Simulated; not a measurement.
# AlGa3Sb4: geometry relaxation

The run: geometry relaxation of AlGa3Sb4 (Pm, 8 atoms in the cell). Method and program: DFT r2SCAN, scalar-relativistic, plane waves, PAW, no spin polarisation.

The structure was made by swapping elements on the sites of another compound; it need not be a known phase. It belongs to a series of runs on one base structure; here: N -> Sb on all its sites, cell and atoms relaxed. Figures and captions count atoms from 1; the log counts them from 0 in places.

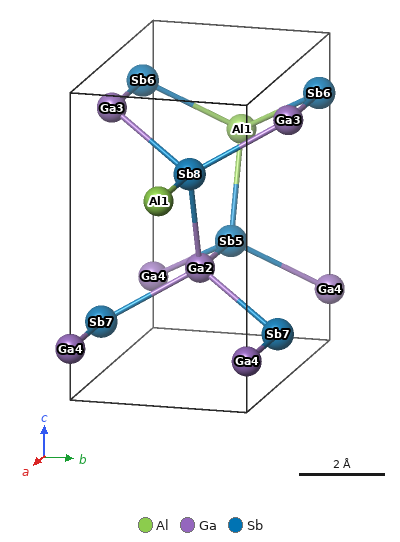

Figure 1. The starting structure (ball-and-stick view of the cell of the calculation, seen slightly off an axis; atoms are numbered from 1 in the order of the input). An atom can appear more than once, as a periodic image. Near neighbours in the periodic cell (some may lie outside the picture): Al has 4 Sb at 2.66 to 2.68 Å; Ga has 4 Sb at 2.65 to 2.67 Å; Sb has 1 Al at 2.67 to 2.68 Å and 3 Ga at 2.65 to 2.67 Å; Sb has 2 Al at 2.66 Å and 2 Ga at 2.65 to 2.66 Å; Sb has 4 Ga at 2.65 to 2.67 Å.

Input file
```yaml
crystal:
  lattice:
    - [7.1402502048, 0.0, 0.002064957]
    - [0.0, 4.3341414567, 0.0]
    - [-0.0029573947, 0.0, 7.4925709251]
  atoms:
    - { symbol: Al, position: [-0.0018504228, 0.5, 0.6670991376] }
    - { symbol: Ga, position: [0.4976309332, 0.5, 0.332754957] }
    - { symbol: Ga, position: [0.497617004, 0.0, 0.833778485] }
    - { symbol: Ga, position: [0.9981718197, 0.0, 0.1664562651] }
    - { symbol: Sb, position: [0.1242355577, 0.5, 0.3320807857] }
    - { symbol: Sb, position: [0.1247362582, 0.0, 0.8341992894] }
    - { symbol: Sb, position: [0.6243579598, 0.0, 0.1668870093] }
    - { symbol: Sb, position: [0.6227009003, 0.5, 0.6667450707] }
basis:
  ecutwfc: 500
kpoints:
  mp_grid: { grid: [6, 8, 6] }
hamiltonian:
  xc: r2scan
scf:
  occupations: { method: gaussian, width: 0.01 }
output:
  forces: true
  stress: true
  eigenvalues: true
relax:
  adjacent_minimum: "off"
  f_tol: 0.01
  max_steps: 60
  cell: { stress_tol: 0.1 }
```

Run on 2 threads of Intel Xeon @ 2.50GHz (Skylake/Cascade Lake), 192 GiB of memory available, shared host.

Launched with:
```bash
dft run input.yaml --threads 2 --pin off --max-ram 5120MiB --backend cpu --events-out ev --progress --plain --runs-dir out
```

The program's output
```
Engine: dft, x86_64-unknown-linux-gnu
Pseudopotentials: kind: paw
Pseudopotential: Al, paw, valence charge 3, recommended cutoff 500 eV (meta_gga), Al.paw
Pseudopotential: Ga, paw, valence charge 13, recommended cutoff 500 eV (meta_gga), Ga.paw
Pseudopotential: Sb, paw, valence charge 15, recommended cutoff 500 eV (meta_gga), Sb.paw
Functional definition: r2SCAN
  parameter k0 = 0.174
  parameter k1 = 0.065
  parameter a1 = 4.9479
  exchange = r2scan_x(k0 = k0, k1 = k1, a1 = a1)
  correlation = r2scan_c
Crystal: 8 atoms, lattice volume = 231.872 Å³
Basis set: ecut = 500 eV, 5901 PW (Γ), exchange–correlation on 216×128×240 points (64 copies of the dense FFT grid, shifted against one another)
Bands: 62, of which v1, the nominal top of the filled ones, is band 51 counted from 1 (50 counted from 0)
Symmetry: 2 space group operations
Space group: Pm (ITA 6), of the structure as read, at distance tolerance 6.1e-5 Å
k-points: 100 of 288 (time reversal used)
Non-local potential: Al, projectors of the file, l = 0: 2, l = 1: 2, l = 2: 1
Non-local potential: Ga, projectors of the file, l = 0: 2, l = 1: 2, l = 2: 3, l = 3: 1
Non-local potential: Sb, projectors of the file, l = 0: 2, l = 1: 2, l = 2: 2, l = 3: 2
PAW form: soft (Blöchl's): semilocal exchange-correlation on the pseudo side does not see the compensation charge
PAW frozen core: Al, regenerated for the run's functional (the file was generated under x = pbe(κ = 0.804, μ = 0.2195149727645171), c = pbe(β = 0.06672455060314922))
PAW frozen core: Ga, regenerated for the run's functional (the file was generated under x = pbe(κ = 0.804, μ = 0.2195149727645171), c = pbe(β = 0.06672455060314922))
PAW frozen core: Sb, regenerated for the run's functional (the file was generated under x = pbe(κ = 0.804, μ = 0.2195149727645171), c = pbe(β = 0.06672455060314922))
PAW one-centre angular grid: Al, 302 points (default); XC on 160 Gauss nodes
PAW one-centre angular grid: Ga, 590 points (default); XC on 160 Gauss nodes
PAW one-centre angular grid: Sb, 590 points (default); XC on 160 Gauss nodes
Initial density: superposition of atomic densities (neutral atoms: chi_scale 0, normalization atom), corrected by the library's trained network
Initial wavefunctions: pseudopotential atomic-orbital guess
Functional: x = r2scan, c = r2scan; τ floored in thin density (d = 2e-4 eV/Å³)
SCF iter   1: F=—  HF=-37909.523700 eV  |F-HF|=—  |Δ(HF+E_count)|=         —  Δρ=6.98e-3  dr2=6.00e-2  dr2_τ=1.56e-2  ethr=1.77e-3  ⟨swp⟩=6.5  Hψ=23899  notcnv=0  defer=14
preconditioner: auto → Resta (q_TF=auto, 2.379 Å⁻¹)  ε∞=3.0  [insulator: Δε(μ)=0.387 eV  Ē_g=13.587 eV  σ=0.010 eV  W_gap=1.00  n_scr=46 (ndim 8)  ℏωp=19.2 eV  f_vac=0.067  D(μ)=0.00/eV (n_scr^D=0)  ε∞_Penn≈3.0]
SCF iter   2: F=—  HF=-37909.560439 eV  |F-HF|=—  |Δ(HF+E_count)|=   3.67e-2  Δρ=2.15e-3  dr2=6.19e-3  dr2_τ=1.49e-4  ethr=5.88e-5  ⟨swp⟩=3.0  Hψ=11387  notcnv=0  defer=542
SCF iter   3: F=—  HF=-37909.559614 eV  |F-HF|=—  |Δ(HF+E_count)|=   8.25e-4  Δρ=1.64e-3  dr2=2.84e-3  dr2_τ=3.79e-5  ethr=6.06e-6  ⟨swp⟩=2.0  Hψ=9316  notcnv=0  defer=542
SCF iter   4: F=—  HF=-37909.559811 eV  |F-HF|=—  |Δ(HF+E_count)|=   1.97e-4  Δρ=6.85e-4  dr2=6.55e-4  dr2_τ=8.05e-6  ethr=2.78e-6  ⟨swp⟩=2.0  Hψ=6229  notcnv=0  defer=542
SCF iter   5: F=—  HF=-37909.559842 eV  |F-HF|=—  |Δ(HF+E_count)|=   3.02e-5  Δρ=1.67e-4  dr2=3.73e-5  dr2_τ=5.04e-7  ethr=6.42e-7  ⟨swp⟩=2.0  Hψ=6880  notcnv=0  defer=542
SCF iter   6: F=—  HF=-37909.559891 eV  |F-HF|=—  |Δ(HF+E_count)|=   4.89e-5  Δρ=2.38e-5  dr2=1.71e-6  dr2_τ=2.59e-8  ethr=3.66e-8  ⟨swp⟩=2.0  Hψ=7258  notcnv=0  defer=542
SCF iter   7: F=—  HF=-37909.559891 eV  |F-HF|=—  |Δ(HF+E_count)|=   7.20e-7  Δρ=7.10e-6  dr2=1.39e-7  dr2_τ=2.00e-9  ethr=1.68e-9  ⟨swp⟩=2.0  Hψ=8758  notcnv=0  defer=542
SCF iter   8: F=-37909.559891 eV  HF=-37909.559891 eV  |F-HF|=5.52e-8  |Δ(HF+E_count)|=   5.09e-8  Δρ=3.69e-6  dr2=3.12e-8  dr2_τ=3.75e-10  ethr=9.80e-11  ⟨swp⟩=12.1  Hψ=30519  notcnv=0
SCF 1 converged in 8 iterations: F = -37909.559891 eV  dr2 = 3.12e-8
  greatest PAW one-centre occupation: 0.993 electrons in one spin orbital (limit 2), on the Ga atom at site 2 (counted from 0), in its partial waves of l = 2
relax step   1: F+E_penalty+E_count = -37909.55989127 eV  Δ(F+E_penalty+E_count) = +0.000e0 eV  max|allowed force component| = 5.844e-3 eV/Å  Δτ_max = 0.0000 Å  P = +0.017 GPa  Ω = 231.872 Å³  (8 SCF iters, dr2 threshold 1.00e-7 eV, accepted)
Initial density: handed on by an earlier stage of this run
Initial wavefunctions: pseudopotential atomic-orbital guess (no wavefunctions were taken with the density)
iter 1 solved again at ethr=3.73e-7 eV; its pass at ethr=3.10e-3 eV (dr2=3.80e-4 eV) is discarded
SCF iter   1: F=—  HF=-37909.559848 eV  |F-HF|=—  |Δ(HF+E_count)|=         —  Δρ=3.86e-6  dr2=3.33e-8  dr2_τ=4.43e-10  ethr=3.73e-7  ⟨swp⟩=4.1  Hψ=41401  notcnv=0
eigensolver tolerance schedule: the retry pair's looser diagonalisation over-reported the residual by 11401.04 of it (diagonalisation noise at an unbounded share of the residual, at the tolerance the schedule requests for it); recorded, not acted on — ethr = c·dr2/N_el stays at c = 1.0e-1
preconditioner: auto → Resta (q_TF=auto, 2.379 Å⁻¹)  ε∞=3.0  [insulator: Δε(μ)=0.457 eV  Ē_g=13.456 eV  σ=0.010 eV  W_gap=1.00  n_scr=46 (ndim 8)  ℏωp=19.2 eV  f_vac=0.064  D(μ)=0.00/eV (n_scr^D=0)  ε∞_Penn≈3.0]
SCF iter   2: F=—  HF=-37909.559891 eV  |F-HF|=—  |Δ(HF+E_count)|=   4.30e-5  Δρ=1.50e-6  dr2=5.33e-9  dr2_τ=1.71e-10  ethr=3.27e-11  ⟨swp⟩=3.2  Hψ=12342  notcnv=0
SCF iter   3: F=—  HF=-37909.559891 eV  |F-HF|=—  |Δ(HF+E_count)|=   1.11e-9  Δρ=9.07e-7  dr2=2.33e-9  dr2_τ=2.41e-11  ethr=5.22e-12  ⟨swp⟩=2.0  Hψ=8773  notcnv=0
SCF iter   4: F=-37909.559891 eV  HF=-37909.559891 eV  |F-HF|=5.09e-11  |Δ(HF+E_count)|=   2.74e-9  Δρ=2.46e-7  dr2=1.43e-10  dr2_τ=8.13e-12  ethr=1.00e-12  ⟨swp⟩=3.1  Hψ=22815  notcnv=0
SCF 2 converged in 4 iterations: F = -37909.559891 eV  dr2 = 1.43e-10
relax step   2: F+E_penalty+E_count = -37909.55989131 eV  Δ(F+E_penalty+E_count) = -4.272e-8 eV  max|allowed force component| = 5.842e-3 eV/Å  Δτ_max = 0.0000 Å  P = +0.017 GPa  Ω = 231.872 Å³  stress off target by 5.50e-2 GPa  SCF on the basis re-selected at this cell (its energy is not comparable with the rows above)  (4 SCF iters)
```

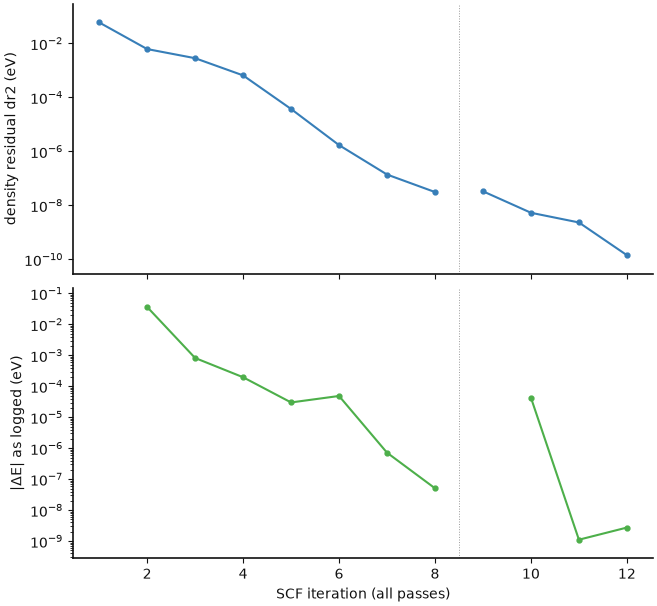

Figure 2. Convergence of the self-consistent field: density residual dr2 and size of the energy change against the SCF iteration. The dotted lines part the SCF passes of the relaxation: geometry steps, rejected trials and re-solves on a re-selected basis. The passes take 8 and 4 iterations.

```
basis re-selected at this cell: Δ(F+E_penalty+E_count) = -4.272e-8 eV, ΔP = +0.000 GPa vs the last step (what re-selecting the basis moved, of the pressure what is left beyond the Pulay correction that the steps carried, after the strain that the cell walked since its last selection, with what the two solves' SCF thresholds leave and, on support functions, any second-order correction that the steps lacked; it is no measure of the basis error at this ecutwfc). This SCF's stress stands 5.50e-2 GPa from its target on what of the cell is left free (relax.cell.stress_tol is 1.00e-1 GPa) and its largest allowed force component is 5.84e-3 eV/Å (relax.f_tol is 1.00e-2 eV/Å): within both
SCF converged after 4 iterations
Free energy (F): -37909.559891 eV
Harris-Foulkes:  -37909.559891 eV  (|F-HF|=5.09e-11)
Internal energy: -37909.559891 eV  (E = F + TS)
E sigma→0 (E₀):  -37909.559891 eV
Fermi energy:    7.372225 eV
--- Per-component energies (eV) ---
  E_band       = -1073.800910
  E_kinetic    = 1193.163784
  E_local      = -14247.827610  (includes V_loc(G=0)·N_el)
  E_nonlocal   = 2745.440992
  E_hartree    = 6564.479838
  E_xc         = -730.816556
  E_vxc        = -617.196493  (∫ρ·V_xc dr)
  E_paw        = -24897.199895  (= ΣΔE_a)
  E_vpaw       = -3314.487997  (= ΣTr[D̂ρ^β])
  E_aug_tail   = -0.000126  (compensation charges beyond the density's cutoff)
  E_vtau       = 38.146592  (kinetic-family band-sum trace: ∫τ·v_τ [+ j·A + Jᵃ·Aᵃ] dr)
  E_ewald      = -8536.805148
  E_core_change = 0.004830  (= ΣΔE_core)
  E_smearing   = -0.000000  (= −TS)
  E_closure    = -0.000000  (closes the sum)
  Σ components = -37909.559891   (vs F -37909.559891, Δ=0.00e0)
--- Forces (eV/Å), atoms counted from 1 ---
  atom   1  Al     0.00231217     0.00000000    -0.00207886
  atom   2  Ga    -0.00009352     0.00000000    -0.00386079
  atom   3  Ga    -0.00200101     0.00000000     0.00152709
  atom   4  Ga     0.00123376     0.00000000     0.00144277
  atom   5  Sb     0.00148550    -0.00000000     0.00428548
  atom   6  Sb    -0.00584182    -0.00000000    -0.00367973
  atom   7  Sb    -0.00015467    -0.00000000     0.00027677
  atom   8  Sb     0.00306169    -0.00000000     0.00208849
  max |Σ_I F_I| component: 2.10e-6 eV/Å
--- Stress (GPa, compression-positive) ---
        0.046460       0.000000      -0.000660
        0.000000      -0.051725       0.000000
       -0.000656       0.000000       0.054982
  P = ⅓ Tr σ = 0.0166 GPa (0.166 kbar)
--- Band table (eV; the first three rows and the last of 100) ---
  k-point 0: bands = ["-22.3608", "-22.3587", "-22.3567", "-22.3365", "-22.3349", "-22.2964", "-22.2936", "-22.2935", "-22.2902", "-22.2811", "-22.2732", "-22.2653", "-22.2639", "-22.2587", "-22.2565", "-22.2258", "-22.2217", "-22.2026", "-22.1887", "-22.1856", "-8.3945", "-8.3768", "-8.3728", "-8.3510", "-8.3501", "-8.3482", "-8.3443", "-8.3364", "-8.3341", "-8.3104", "-8.3062", "-8.3038", "-8.3023", "-8.3015", "-8.2975", "-4.6512", "-3.0939", "-2.9695", "-2.1929", "0.3353", "0.7642", "1.5859", "3.2389", "4.4899", "4.8097", "5.8634", "5.8870", "5.9040", "6.9321", "7.1342", "7.1439", "7.6006", "7.9720", "8.3694", "9.3571", "9.9601", "9.9670", "10.3356", "10.7154", "11.0523", "11.7564", "11.8151"]
  k-point 1: bands = ["-22.3608", "-22.3587", "-22.3567", "-22.3365", "-22.3349", "-22.2964", "-22.2936", "-22.2935", "-22.2901", "-22.2811", "-22.2732", "-22.2653", "-22.2639", "-22.2587", "-22.2565", "-22.2258", "-22.2217", "-22.2027", "-22.1887", "-22.1856", "-8.3936", "-8.3782", "-8.3715", "-8.3504", "-8.3504", "-8.3480", "-8.3441", "-8.3371", "-8.3347", "-8.3102", "-8.3061", "-8.3039", "-8.3022", "-8.3019", "-8.2977", "-4.5867", "-3.2752", "-2.9480", "-2.1772", "0.3475", "0.8122", "1.9308", "3.1553", "4.5557", "5.0299", "5.2508", "5.7289", "5.9615", "6.2418", "6.8474", "7.0274", "8.1936", "8.2650", "8.6717", "9.4192", "9.9585", "10.1286", "10.5351", "10.7641", "11.0587", "11.4983", "11.8303"]
  k-point 2: bands = ["-22.3608", "-22.3587", "-22.3566", "-22.3365", "-22.3349", "-22.2964", "-22.2936", "-22.2935", "-22.2901", "-22.2811", "-22.2732", "-22.2653", "-22.2639", "-22.2586", "-22.2564", "-22.2258", "-22.2217", "-22.2027", "-22.1887", "-22.1856", "-8.3915", "-8.3800", "-8.3704", "-8.3507", "-8.3492", "-8.3478", "-8.3433", "-8.3386", "-8.3361", "-8.3096", "-8.3056", "-8.3043", "-8.3029", "-8.3021", "-8.2980", "-4.3981", "-3.6764", "-2.7929", "-2.3010", "0.4878", "0.9122", "2.7306", "3.1318", "4.2533", "4.7472", "5.0268", "5.4047", "5.5253", "6.1446", "6.5466", "6.7555", "8.3552", "8.6468", "9.0928", "9.5326", "10.4222", "10.5261", "10.7083", "10.8279", "11.0416", "11.2356", "12.3380"]
  k-point 99: bands = ["-22.3595", "-22.3584", "-22.3562", "-22.3360", "-22.3346", "-22.2951", "-22.2929", "-22.2918", "-22.2902", "-22.2798", "-22.2716", "-22.2651", "-22.2643", "-22.2578", "-22.2578", "-22.2255", "-22.2197", "-22.2042", "-22.1899", "-22.1817", "-8.3935", "-8.3870", "-8.3766", "-8.3638", "-8.3395", "-8.3381", "-8.3368", "-8.3361", "-8.3345", "-8.3094", "-8.3074", "-8.3065", "-8.3048", "-8.2999", "-8.2991", "-2.7090", "-2.6762", "-2.6691", "-2.5317", "0.4540", "0.4573", "0.4667", "1.2160", "4.9284", "4.9626", "4.9878", "5.0491", "5.0533", "5.0845", "5.1051", "5.1162", "8.0730", "8.1107", "8.1517", "8.7013", "9.6162", "9.6167", "9.7505", "9.8702", "12.9695", "13.1825", "13.3106"]
--- Relaxed structure (1 steps of the walk, 1 accepted, 1 SCFs on fresh bases) ---
  F+E_penalty+E_count = -37909.55989131 eV   max|allowed force component| = 5.842e-3 eV/Å   (the final SCF, on the basis selected at the relaxed cell)
  cell:  # Å, volume = 231.8715 Å³
    - [7.1402502048, 0.0, 0.002064957]
    - [0.0, 4.3341414567, 0.0]
    - [-0.0029573947, 0.0, 7.4925709251]
  atoms:
    - { symbol: Al, position: [-0.0018504227999999998, 0.5, 0.6670991376] }
    - { symbol: Ga, position: [0.49763093319999996, 0.5, 0.332754957] }
    - { symbol: Ga, position: [0.4976170039999999, 0.0, 0.833778485] }
    - { symbol: Ga, position: [0.9981718196999999, 0.0, 0.1664562651] }
    - { symbol: Sb, position: [0.12423555769999998, 0.5, 0.33208078569999994] }
    - { symbol: Sb, position: [0.12473625819999999, 0.0, 0.8341992894] }
    - { symbol: Sb, position: [0.6243579598, 0.0, 0.1668870093] }
    - { symbol: Sb, position: [0.6227009003, 0.5, 0.6667450707000001] }
```

Trajectory as extended XYZ (Å, eV, eV/Å), 2 frames, from step=1 to step=2
```
8
Lattice="7.1402 0.0000 0.0021 0.0000 4.3341 0.0000 -0.0030 0.0000 7.4926" Properties=species:S:1:pos:R:3:forces:R:3 step=1 energy=-37909.55989 pressure_GPa=0.02
Al   -0.0152    2.1671    4.9983    0.0023   0.0000  -0.0021
Ga    3.5522    2.1671    2.4942   -0.0001   0.0000  -0.0038
Ga    3.5506    0.0000    6.2482   -0.0020   0.0000   0.0015
Ga    7.1267    0.0000    1.2492    0.0012   0.0000   0.0014
Sb    0.8861    2.1671    2.4884    0.0015   0.0000   0.0043
Sb    0.8882    0.0000    6.2506   -0.0058   0.0000  -0.0037
Sb    4.4576    0.0000    1.2517   -0.0002   0.0000   0.0003
Sb    4.4443    2.1671    4.9969    0.0031   0.0000   0.0021
8
Lattice="7.1402 0.0000 0.0021 0.0000 4.3341 0.0000 -0.0030 0.0000 7.4926" Properties=species:S:1:pos:R:3:forces:R:3 step=2 energy=-37909.55989 pressure_GPa=0.02
Al   -0.0152    2.1671    4.9983    0.0023   0.0000  -0.0021
Ga    3.5522    2.1671    2.4942   -0.0001   0.0000  -0.0039
Ga    3.5506    0.0000    6.2482   -0.0020   0.0000   0.0015
Ga    7.1267    0.0000    1.2492    0.0012   0.0000   0.0014
Sb    0.8861    2.1671    2.4884    0.0015   0.0000   0.0043
Sb    0.8882    0.0000    6.2506   -0.0058   0.0000  -0.0037
Sb    4.4576    0.0000    1.2517   -0.0002   0.0000   0.0003
Sb    4.4443    2.1671    4.9969    0.0031   0.0000   0.0021
```

Key numbers

| quantity | value |
| --- | --- |
| outcome | converged |
| space group (tolerance 0.01 Å) | Pm (6) |
| electrons treated | 102 |
| free energy | −37909.5599 eV |
| Fermi energy | 7.372 eV |
| gap on the k-point mesh | 0.46 eV |
| pressure | 0.02 GPa |
| final volume | 231.87 Å³ |
| largest force (length of the vector) at the end | 0.007 eV/Å |
| final cell | a = 7.140 Å, b = 4.334 Å, c = 7.493 Å, α = 90.00°, β = 90.01°, γ = 90.00° |
| wall time | 5 min (CPU time 9.8 min) |
| peak memory | 1.8 GiB |
